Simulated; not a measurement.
# Ge: what the fields show

Input

```
crystal:
  lattice:
    - [5.0265, 2.9020511281, 1.9825333333]
    - [-5.0265, 2.9020511281, 1.9825333333]
    - [0.0, -5.8041022562, 1.9825333333]
  atoms:
    - { symbol: Ge, position: [0.7160372198, 0.7160372198, 0.7160372198] }
    - { symbol: Ge, position: [0.2839627802, 0.2839627802, 0.2839627802] }
    - { symbol: Ge, position: [0.0289443365, 0.7253625346, 0.5322921793] }
    - { symbol: Ge, position: [0.5322921793, 0.0289443365, 0.7253625346] }
    - { symbol: Ge, position: [0.7253625346, 0.5322921793, 0.0289443365] }
    - { symbol: Ge, position: [0.9710556635, 0.2746374654, 0.4677078207] }
    - { symbol: Ge, position: [0.4677078207, 0.9710556635, 0.2746374654] }
    - { symbol: Ge, position: [0.2746374654, 0.4677078207, 0.9710556635] }
basis:
  ecutwfc: 420
kpoints:
  mp_grid: { grid: [9, 9, 9] }
hamiltonian:
  xc: lda
  pseudopotentials: { kind: paw, paw: { folder: soft_1 } }
scf:
  occupations: { method: gaussian, width: 0.15 }
output:
  forces: true
  stress: true
  eigenvalues: true
  write_density: true
  write_potential: true
  elf: true
  volumetric_format: npy
```

Command:

```sh
dft run input.yaml --threads 4 --pin off --max-ram 8192MiB --backend cpu --events-out ev --progress --plain --runs-dir out
```

Below, planes, directions and counts refer to the conventional cell (a = 10.05 Å, b = 10.05 Å, c = 5.95 Å, α = 90.00°, β = 90.00°, γ = 120.00°).

Space group R-3; a structure from a database of computed crystals, not necessarily the ambient phase; computed pressure about −5 GPa in this cell; PAW files of the earlier set (soft_1).

Level of theory: DFT LDA, scalar-relativistic, plane waves, PAW.

In a PAW calculation such maps are meaningful between the atoms, not at the nuclei.

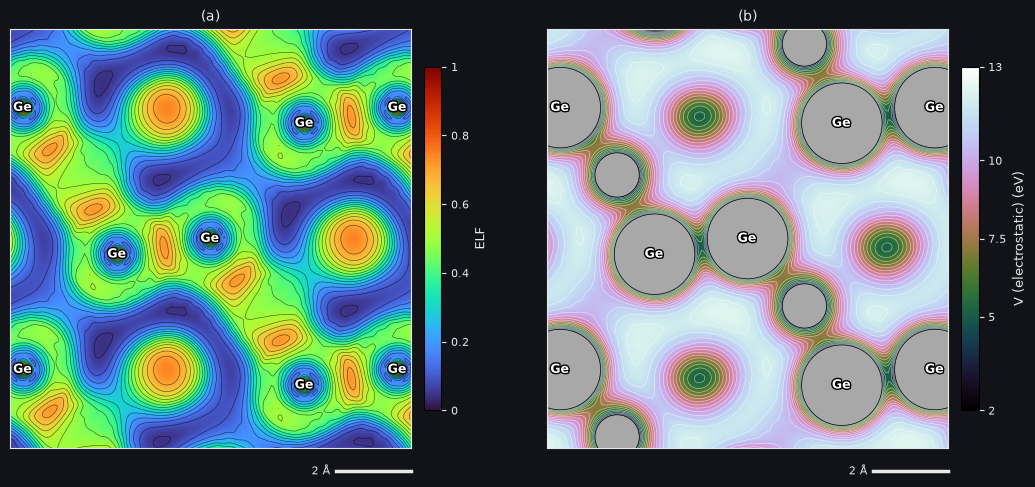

Figure 1. (a) ELF; (b) electrostatic potential energy of an electron on the (101) plane of the conventional cell. Grey discs cover the atomic cores in the potential map.

Q: What do the fields say about this system?

A: The plane passes through Ge nuclei.
Atoms just off the plane (Ge, 0.9 Å away) can leave unmarked features too.
Ge–Ge (2.53 Å): the ELF peaks at about 0.75 between the atoms.
The features right at Ge lie inside the PAW spheres, where the map follows smoothed inner orbitals and isn't to be read closely.
Outside the cores the potential energy rises away from the atoms and is highest about 2.1 Å from the nearest atoms; its zero is arbitrary.

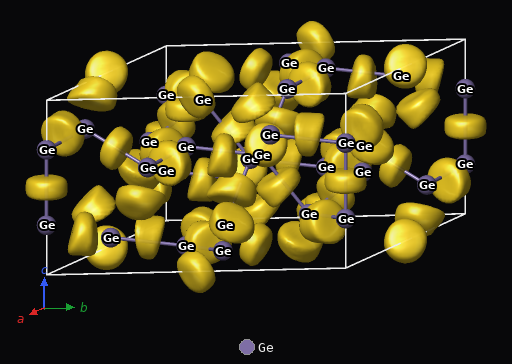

Figure 2. Isosurface of the ELF at 0.55 (yellow), seen slightly off an axis. Only the valence region is drawn (cores and ρ < 0.01 e/Å³ removed). Sticks mark near contacts.

Q: What do the ELF domains correspond to?

A: The ELF exceeds this value in 48 regions between bonded Ge–Ge atoms, counted in one cell of 24 atoms. Regions shared between cells count once.

Q: Does the calculation make it a metal, or give it a gap?

A: It is metallic or semimetallic at this level of theory: no gap opens.

Time and hardware: the LDA single point behind this (8 atoms in its input) took 9.7 s of wall time on 4 threads of AMD EPYC 9R45 (Zen 5), with a peak memory of 1.3 GiB. The host was shared with other jobs. The program was a development build.
